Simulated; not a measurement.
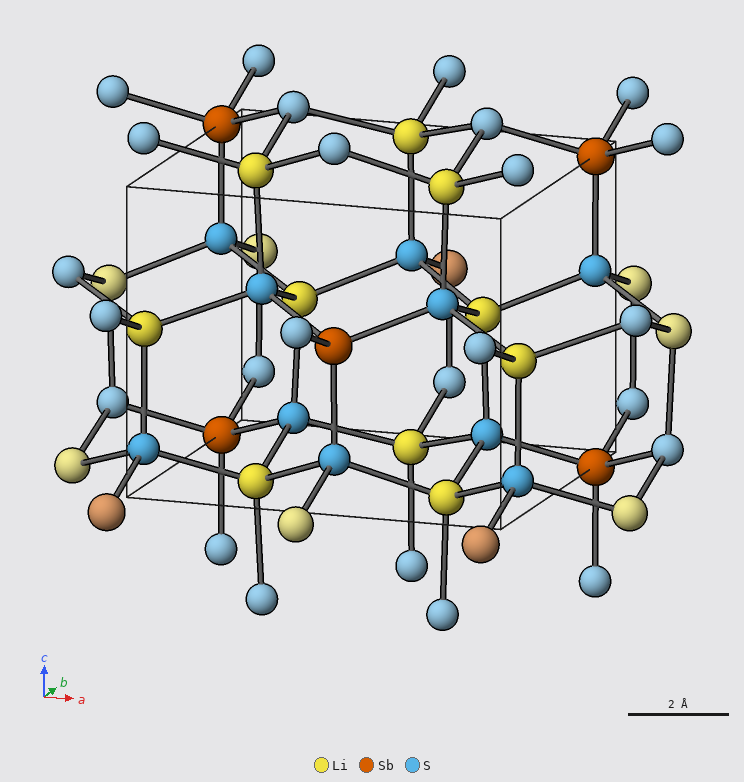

**Figure 1.** The input geometry (ball-and-stick view of the cell of the calculation, seen slightly off an axis; neighbours outside the cell are drawn fainter). Near neighbours in the crystal (not all of them lie inside the picture): Li has 4 S at 2.41 to 2.50 Å; Sb has 4 S at 2.34 to 2.35 Å; S has 3 Li at 2.41 to 2.50 Å and 1 Sb at 2.34 to 2.35 Å.

**Field-gradient calculation of Li3SbS4**

The run: field-gradient calculation of Li3SbS4 (Pmn2₁, 16 atoms in the cell). Method and program: DFT, PBE, plane waves, PAW, no spin polarisation.

The structure derives from a Materials Project entry. Figures and captions count atoms from 1; the log counts them from 0 in places.

What the program printed
```
scf.n_extra_bands = 8 over 48 filled bands (N_el = 96.0): the run solves 56 bands
Sb: output.efg is read without spin–orbit coupling, which moves field gradients at and beside such atoms by some per cent and up to a factor of two; PAW files take it under magnetization.noncollinear and magnetization.spin_orbit
Engine: dft, x86_64-unknown-linux-gnu
Pseudopotentials: kind: paw
Pseudopotential: Li, paw, valence charge 3, recommended cutoff 420 eV (normal), Li.paw
Pseudopotential: Sb, paw, valence charge 15, recommended cutoff 420 eV (normal), Sb.paw
Pseudopotential: S, paw, valence charge 6, recommended cutoff 420 eV (normal), S.paw
Functional definition: PBE
  parameter kappa = 0.804
  parameter beta = 0.06672455060314922
  exchange = pbe_x(kappa = kappa, mu = beta*pi^2/3)
  correlation = pbe_c(beta = beta)
Crystal: 16 atoms, lattice volume = 349.691 Å³
Basis set: ecut = 420 eV, 6857 PW (Γ), exchange–correlation on 108×96×90 points (8 copies of the dense FFT grid, shifted against one another)
Bands: 56, of which v1, the nominal top of the filled ones, is band 48 counted from 1 (47 counted from 0)
Symmetry: 4 space group operations
Space group: Pmn21 (ITA 31), of the structure as read, at distance tolerance 7.0e-5 Å
k-points: 12 of 80 (time reversal used)
Non-local potential: Li, projectors of the file, l = 0: 3, l = 1: 2, l = 2: 1
Non-local potential: Sb, projectors of the file, l = 0: 2, l = 1: 2, l = 2: 2, l = 3: 2
Non-local potential: S, projectors of the file, l = 0: 2, l = 1: 2, l = 2: 2
PAW form: soft (Blöchl's): semilocal exchange-correlation on the pseudo side does not see the compensation charge
PAW one-centre angular grid: Li, 110 points (default); XC on 64 Gauss nodes
PAW one-centre angular grid: Sb, 590 points (default); XC on 64 Gauss nodes
PAW one-centre angular grid: S, 110 points (default); XC on 64 Gauss nodes
Initial density: superposition of atomic densities (neutral atoms: chi_scale 0, normalization atom), corrected by the library's trained network
Initial wavefunctions: pseudopotential atomic-orbital guess
Functional: x = pbe(κ = 0.804, μ = 0.2195149727645171), c = pbe(β = 0.06672455060314922)
SCF iter   1: F=—  HF=-21427.363066 eV  |F-HF|=—  |Δ(HF+E_count)|=         —  Δρ=7.03e-4  dr2=1.73e-3  ethr=1.77e-3  ⟨swp⟩=9.2  Hψ=3020  notcnv=0  defer=1
preconditioner: auto → Resta (q_TF=auto, 2.199 Å⁻¹)  ε∞=4.5  [insulator: Δε(μ)=2.419 eV  Ē_g=8.468 eV  σ=0.020 eV  W_gap=1.00  n_scr=64 (ndim 8)  ℏωp=15.9 eV  f_vac=0.027  D(μ)=0.00/eV (n_scr^D=0)  ε∞_Penn≈4.5]
SCF iter   2: F=—  HF=-21427.361989 eV  |F-HF|=—  |Δ(HF+E_count)|=   1.08e-3  Δρ=3.84e-4  dr2=4.50e-4  ethr=1.80e-6  ⟨swp⟩=3.2  Hψ=1478  notcnv=0  defer=31  κ⁻¹=1.0e0(r=1)
SCF iter   3: F=—  HF=-21427.362267 eV  |F-HF|=—  |Δ(HF+E_count)|=   2.78e-4  Δρ=2.16e-4  dr2=1.42e-4  ethr=4.69e-7  ⟨swp⟩=2.5  Hψ=918  notcnv=0  defer=31  κ⁻¹=7.5e-2(r=2)
SCF iter   4: F=—  HF=-21427.362498 eV  |F-HF|=—  |Δ(HF+E_count)|=   2.31e-4  Δρ=4.98e-5  dr2=1.37e-5  ethr=1.47e-7  ⟨swp⟩=2.0  Hψ=1022  notcnv=0  defer=31  κ⁻¹=2.8e-3(r=3)
SCF iter   5: F=—  HF=-21427.362542 eV  |F-HF|=—  |Δ(HF+E_count)|=   4.46e-5  Δρ=2.09e-5  dr2=1.81e-6  ethr=1.43e-8  ⟨swp⟩=2.0  Hψ=982  notcnv=0  defer=31  κ⁻¹=2.1e-4(r=4)
SCF iter   6: F=—  HF=-21427.362546 eV  |F-HF|=—  |Δ(HF+E_count)|=   3.56e-6  Δρ=6.53e-6  dr2=1.89e-7  ethr=1.89e-9  ⟨swp⟩=2.0  Hψ=1000  notcnv=0  defer=31  κ⁻¹=3.5e-5(r=5)
SCF iter   7: F=-21427.362546 eV  HF=-21427.362546 eV  |F-HF|=4.23e-8  |Δ(HF+E_count)|=   2.43e-7  Δρ=2.55e-6  dr2=2.18e-8  ethr=1.04e-10  ⟨swp⟩=10.8  Hψ=2791  notcnv=0
SCF 1 converged in 7 iterations: F = -21427.362546 eV  dr2 = 2.18e-8
  greatest PAW one-centre occupation: 1.000 electrons in one spin orbital (limit 2), on the Li atom at site 2 (counted from 0), in its partial waves of l = 0
```

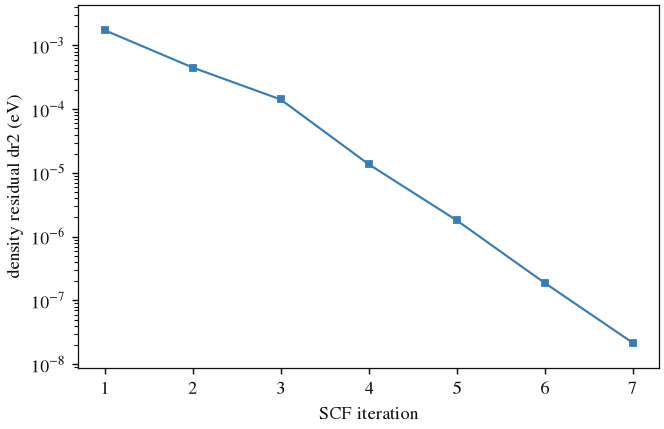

**Figure 2.** Convergence of the self-consistent field: density residual dr2 against the SCF iteration. The residual falls at every step.

```
SCF converged after 7 iterations
Stability not checked: this state was not tested for a lower state beside it, because the mixer in use, unlike msr1, does not test its closes by its own steps (another_mixer; see scf.mixing.algorithm and scf.lower_state_search)
Free energy (F): -21427.362546 eV
Harris-Foulkes:  -21427.362546 eV  (|F-HF|=4.23e-8)
Internal energy: -21427.362546 eV  (E = F + TS)
E sigma→0 (E₀):  -21427.362546 eV
Fermi energy:    3.875809 eV
--- Per-component energies (eV) ---
  E_band       = -1120.584542
  E_kinetic    = 1402.677312
  E_local      = -6494.461634  (includes V_loc(G=0)·N_el)
  E_nonlocal   = 762.183641
  E_hartree    = 2652.454863
  E_xc         = -1119.472807
  E_vxc        = -976.366201  (∫ρ·V_xc dr)
  E_paw        = -14088.331583  (= ΣΔE_a)
  E_vpaw       = -1119.526666  (= ΣTr[D̂ρ^β])
  E_aug_tail   = 0.000105  (compensation charges beyond the density's cutoff)
  E_ewald      = -4542.412445
  E_smearing   = -0.000000  (= −TS)
  E_closure    = -0.000000  (closes the sum)
  Σ components = -21427.362546   (vs F -21427.362546, Δ=0.00e0)
--- Forces (eV/Å), atoms counted from 1 ---
  atom   1  Li     0.00000000    -0.02346350    -0.00149729
  atom   2  Li     0.02206125    -0.00796855     0.01717695
  atom   3  Li    -0.02206125     0.00796855     0.01717695
  atom   4  Li     0.00000000     0.02346350    -0.00149729
  atom   5  Li     0.02206125     0.00796855     0.01717695
  atom   6  Li    -0.02206125    -0.00796855     0.01717695
  atom   7  Sb     0.00000000     0.03443338    -0.02594893
  atom   8  Sb     0.00000000    -0.03443338    -0.02594893
  atom   9  S      0.00000000     0.24168267     0.08297999
  atom  10  S      0.00000000    -0.01541752    -0.25764556
  atom  11  S      0.20380568    -0.12645660     0.08388054
  atom  12  S     -0.20380568     0.12645660     0.08388054
  atom  13  S      0.00000000     0.01541752    -0.25764556
  atom  14  S      0.00000000    -0.24168267     0.08297999
  atom  15  S      0.20380568     0.12645660     0.08388054
  atom  16  S     -0.20380568    -0.12645660     0.08388054
  max |Σ_I F_I| component: 6.41e-6 eV/Å
--- Stress (GPa, compression-positive) ---
        1.248254       0.000000      -0.000000
        0.000000       1.271814       0.000000
       -0.000000       0.000000       1.283119
  P = ⅓ Tr σ = 1.2677 GPa (12.677 kbar)
--- PAW observables at the nuclei: V_zz in 10²¹ V/m², potentials from the cell's mean, atoms counted from 1 ---
  atom   1  Li V_zz =    +0.042951   η = 0.5515   by run symmetry: allowed   C_q = -0.0416 MHz
            electrostatic potential = -166.360358 V   contact ρ = none
  atom   2  Li V_zz =    -0.032032   η = 0.4690   by run symmetry: allowed   C_q = +0.0311 MHz
            electrostatic potential = -166.592043 V   contact ρ = none
  atom   3  Li V_zz =    -0.032032   η = 0.4690   by run symmetry: allowed   C_q = +0.0311 MHz
            electrostatic potential = -166.592043 V   contact ρ = none
  atom   4  Li V_zz =    +0.042951   η = 0.5515   by run symmetry: allowed   C_q = -0.0416 MHz
            electrostatic potential = -166.360358 V   contact ρ = none
  atom   5  Li V_zz =    -0.032032   η = 0.4690   by run symmetry: allowed   C_q = +0.0311 MHz
            electrostatic potential = -166.592043 V   contact ρ = none
  atom   6  Li V_zz =    -0.032032   η = 0.4690   by run symmetry: allowed   C_q = +0.0311 MHz
            electrostatic potential = -166.592043 V   contact ρ = none
  atom   7  Sb V_zz =    +0.650810   η = 0.0033   by run symmetry: allowed   C_q = -8.5449 MHz
            electrostatic potential = -8401.045673 V   contact ρ = none
  atom   8  Sb V_zz =    +0.650810   η = 0.0033   by run symmetry: allowed   C_q = -8.5449 MHz
            electrostatic potential = -8401.045673 V   contact ρ = none
  atom   9  S  V_zz =   +20.042754   η = 0.0864   by run symmetry: allowed   C_q = -33.6334 MHz
            electrostatic potential = -1630.242229 V   contact ρ = none
  atom  10  S  V_zz =   +20.114273   η = 0.0538   by run symmetry: allowed   C_q = -33.7535 MHz
            electrostatic potential = -1630.255852 V   contact ρ = none
  atom  11  S  V_zz =   +19.901606   η = 0.0184   by run symmetry: allowed   C_q = -33.3966 MHz
            electrostatic potential = -1630.217577 V   contact ρ = none
  atom  12  S  V_zz =   +19.901606   η = 0.0184   by run symmetry: allowed   C_q = -33.3966 MHz
            electrostatic potential = -1630.217577 V   contact ρ = none
  atom  13  S  V_zz =   +20.114273   η = 0.0538   by run symmetry: allowed   C_q = -33.7535 MHz
            electrostatic potential = -1630.255852 V   contact ρ = none
  atom  14  S  V_zz =   +20.042754   η = 0.0864   by run symmetry: allowed   C_q = -33.6334 MHz
            electrostatic potential = -1630.242229 V   contact ρ = none
  atom  15  S  V_zz =   +19.901606   η = 0.0184   by run symmetry: allowed   C_q = -33.3966 MHz
            electrostatic potential = -1630.217577 V   contact ρ = none
  atom  16  S  V_zz =   +19.901606   η = 0.0184   by run symmetry: allowed   C_q = -33.3966 MHz
            electrostatic potential = -1630.217577 V   contact ρ = none
--- Band table (eV; the first three rows and the last of 12) ---
  k-point 0: bands = ["-41.2654", "-41.2654", "-41.0764", "-41.0761", "-41.0760", "-41.0758", "-26.2133", "-26.2133", "-26.2117", "-26.2117", "-26.2102", "-26.2101", "-26.1579", "-26.1578", "-26.1525", "-26.1524", "-10.1731", "-9.9869", "-8.3614", "-8.3402", "-8.2852", "-8.2208", "-8.2053", "-8.1875", "-4.4043", "-4.2124", "-0.8965", "-0.8522", "-0.7562", "-0.5108", "-0.4674", "-0.3433", "1.1442", "1.1903", "1.2770", "1.3132", "1.4707", "1.6205", "1.7526", "1.9021", "2.0535", "2.1233", "2.2837", "2.4071", "2.4499", "2.5209", "2.6421", "2.6627", "5.1878", "5.2926", "6.9703", "7.1110", "7.3184", "7.6181", "7.7803", "7.8755"]
  k-point 1: bands = ["-41.2654", "-41.2654", "-41.0763", "-41.0761", "-41.0760", "-41.0758", "-26.2133", "-26.2133", "-26.2117", "-26.2117", "-26.2102", "-26.2101", "-26.1578", "-26.1578", "-26.1525", "-26.1524", "-10.1067", "-9.9852", "-8.3893", "-8.3293", "-8.3087", "-8.2745", "-8.2351", "-8.2212", "-4.3853", "-4.2521", "-0.7300", "-0.6341", "-0.5209", "-0.4611", "-0.3961", "-0.3107", "1.0021", "1.0642", "1.1377", "1.2116", "1.4437", "1.7877", "1.8676", "1.9208", "1.9873", "2.1660", "2.2216", "2.3423", "2.4258", "2.5317", "2.5635", "2.6032", "5.0799", "5.3046", "6.9321", "7.1024", "7.3631", "7.3992", "7.4941", "7.7477"]
  k-point 2: bands = ["-41.2654", "-41.2654", "-41.0762", "-41.0762", "-41.0759", "-41.0759", "-26.2133", "-26.2133", "-26.2117", "-26.2117", "-26.2101", "-26.2101", "-26.1578", "-26.1578", "-26.1525", "-26.1525", "-10.0240", "-10.0240", "-8.3945", "-8.3945", "-8.2788", "-8.2788", "-8.2546", "-8.2546", "-4.3256", "-4.3256", "-0.6545", "-0.6545", "-0.4186", "-0.4186", "-0.1271", "-0.1271", "0.9621", "0.9621", "1.1024", "1.1024", "1.4009", "1.4009", "1.9137", "1.9137", "2.1351", "2.1351", "2.3451", "2.3451", "2.4810", "2.4810", "2.5547", "2.5547", "5.1415", "5.1415", "6.9067", "6.9067", "7.3032", "7.3032", "7.6398", "7.6398"]
  k-point 11: bands = ["-41.2654", "-41.2654", "-41.0761", "-41.0761", "-41.0760", "-41.0760", "-26.2133", "-26.2133", "-26.2117", "-26.2117", "-26.2101", "-26.2101", "-26.1578", "-26.1578", "-26.1525", "-26.1525", "-9.9961", "-9.9961", "-8.3937", "-8.3937", "-8.3200", "-8.3200", "-8.2868", "-8.2868", "-4.2386", "-4.2386", "-0.6268", "-0.6268", "-0.3523", "-0.3523", "-0.0587", "-0.0587", "0.9300", "0.9300", "1.0783", "1.0783", "1.5325", "1.5325", "1.8454", "1.8454", "1.9946", "1.9946", "2.2250", "2.2250", "2.3414", "2.3414", "2.4536", "2.4536", "5.3527", "5.3527", "7.0461", "7.0461", "7.2762", "7.2762", "7.6315", "7.6315"]
--- Löwdin populations: 16 sites ---
  site symbol       q [e]
     0     Li      2.3607
     1     Li      2.3656
     2     Li      2.3656
     3     Li      2.3607
     4     Li      2.3656
     5     Li      2.3656
     6     Sb     13.7698
     7     Sb     13.7698
     8      S      6.6898
     9      S      6.7047
    10      S      6.6871
    11      S      6.6871
    12      S      6.7047
    13      S      6.6898
    14      S      6.6871
    15      S      6.6871
  spilling = 0.007699 (of n_electrons = 96.000000)
```

File populations.tsv
```
# site	symbol	l	j	q
# orbitals = lowdin
# n_electrons = 96.000000
# spilling = 0.007699
0	Li	0_1S	-	1.984931
0	Li	0_2S	-	0.375731
1	Li	0_1S	-	1.983895
1	Li	0_2S	-	0.381721
2	Li	0_1S	-	1.983895
2	Li	0_2S	-	0.381721
3	Li	0_1S	-	1.984931
3	Li	0_2S	-	0.375731
4	Li	0_1S	-	1.983895
4	Li	0_2S	-	0.381721
5	Li	0_1S	-	1.983895
5	Li	0_2S	-	0.381721
6	Sb	0_5S	-	1.347113
6	Sb	1_5P	-	2.427877
6	Sb	2_4D	-	9.994810
7	Sb	0_5S	-	1.347113
7	Sb	1_5P	-	2.427877
7	Sb	2_4D	-	9.994810
8	S	0_3S	-	1.770572
8	S	1_3P	-	4.919274
9	S	0_3S	-	1.769402
9	S	1_3P	-	4.935325
10	S	0_3S	-	1.774070
10	S	1_3P	-	4.913009
11	S	0_3S	-	1.774070
11	S	1_3P	-	4.913009
12	S	0_3S	-	1.769402
12	S	1_3P	-	4.935325
13	S	0_3S	-	1.770572
13	S	1_3P	-	4.919274
14	S	0_3S	-	1.774070
14	S	1_3P	-	4.913009
15	S	0_3S	-	1.774070
15	S	1_3P	-	4.913009
```

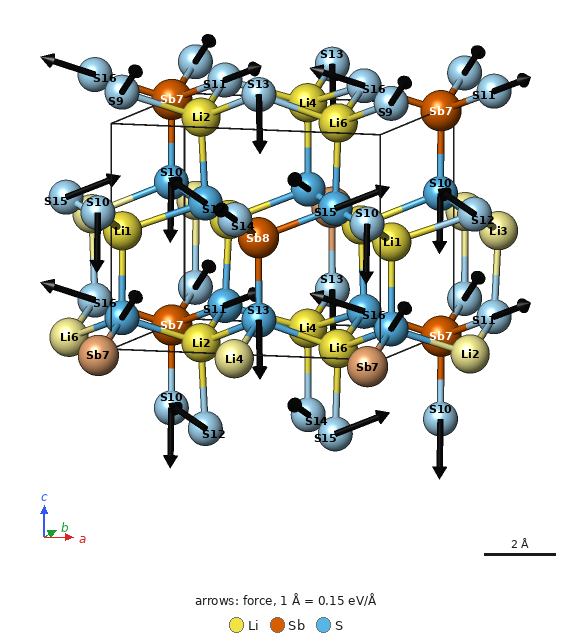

**Figure 3.** Forces on the atoms as black arrows (ball-and-stick view of the cell of the calculation, seen slightly off an axis; neighbours outside the cell are drawn fainter; atoms are numbered from 1 in the order of the input). The largest act on S9, S10, S13, S14 (0.26 eV/Å); S11, S12, S15, S16 (0.25 eV/Å). The geometry is not a stationary point of this energy.

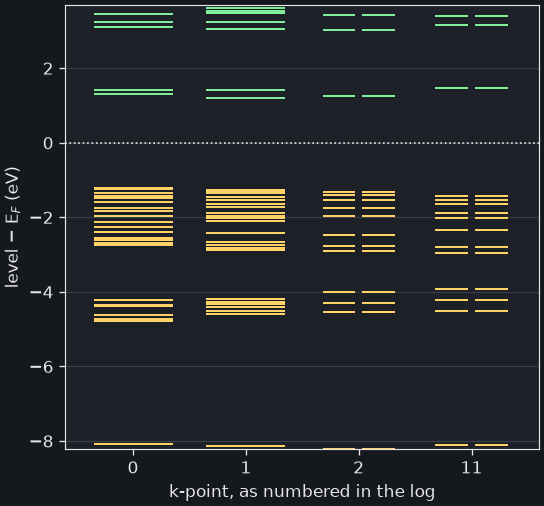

**Figure 4.** Kohn–Sham levels near the Fermi level (dotted) at the few k-points that the log prints; levels within 0.02 eV of each other stand side by side. Among these points the highest filled and lowest empty levels are 2.42 eV apart, which is the gap on the mesh.

This output came from the following input.

Input
```yaml
crystal:
  lattice:
    - [7.96028121, 0.0, 0.0]
    - [0.0, 6.84945667, 0.0]
    - [0.0, 0.0, 6.41356551]
  atoms:
    - { symbol: Li, position: [0.0, 0.1561958, 0.50347225] }
    - { symbol: Li, position: [0.2450518, 0.32510434, 0.99648556] }
    - { symbol: Li, position: [0.2549482, 0.67489566, 0.49648556] }
    - { symbol: Li, position: [0.5, 0.8438042, 0.00347225] }
    - { symbol: Li, position: [0.7450518, 0.67489566, 0.49648556] }
    - { symbol: Li, position: [0.7549482, 0.32510434, 0.99648556] }
    - { symbol: Sb, position: [0.0, 0.82636608, 0.99533273] }
    - { symbol: Sb, position: [0.5, 0.17363392, 0.49533273] }
    - { symbol: S, position: [0.0, 0.14844532, 0.11916114] }
    - { symbol: S, position: [0.0, 0.82016856, 0.62896572] }
    - { symbol: S, position: [0.24140277, 0.6649925, 0.11559851] }
    - { symbol: S, position: [0.25859723, 0.3350075, 0.61559851] }
    - { symbol: S, position: [0.5, 0.17983144, 0.12896572] }
    - { symbol: S, position: [0.5, 0.85155468, 0.61916114] }
    - { symbol: S, position: [0.74140277, 0.3350075, 0.61559851] }
    - { symbol: S, position: [0.75859723, 0.6649925, 0.11559851] }
kpoints:
  mp_grid: { grid: [4, 4, 5], shift: [0.5, 0.5, 0.5] }
scf:
  occupations: { method: fermi_dirac, width: 0.02 }
  mixing: { algorithm: broyden, beta: 0.5, ndim: 8 }
  n_extra_bands: 8
hamiltonian:
  xc: pbe
  pseudopotentials: { kind: paw, frozen_core: stored }
output:
  forces: true
  stress: true
  populations: true
  efg: { quadrupole_moments_barn: { Li: -0.0401, Sb: -0.543, S: -0.0694 } }
```

Launched with:
```bash
dft run input.yaml --threads 1 --pin off --max-ram 3072MiB --backend cpu --events-out ev --progress --plain --runs-dir out
```

Summary

| quantity | value |
| --- | --- |
| outcome | converged |
| space group (tolerance 0.01 Å) | Pmn2₁ (31) |
| electrons treated | 96 |
| free energy | −21427.3625 eV |
| Fermi energy | 3.876 eV |
| gap on the k-point mesh | 2.42 eV |
| pressure | 1.27 GPa |
| field gradient V_zz (10²¹ V/m²) | Li 0.0430, Li −0.0320, Li −0.0320, Li 0.0430, Li −0.0320, Li −0.0320, Sb 0.65, Sb 0.65 (the first 8 of 16 sites) |
| largest force (length of the vector), held atoms and coordinates included | 0.258 eV/Å |
| hardware | 1 thread of AMD EPYC (Zen 5), 64 GiB of memory available, shared host |
| wall time | 8.9 s |
| peak memory | 0.6 GiB |

Remarks

Settings chosen away from the usual ones: scf.mixing.algorithm = "broyden", scf.mixing.beta = 0.5, scf.mixing.ndim = 8, kpoints.mp_grid.shift = [0.5, 0.5, 0.5], scf.n_extra_bands = 8. Warnings of the run: the field gradients leave out spin–orbit coupling.
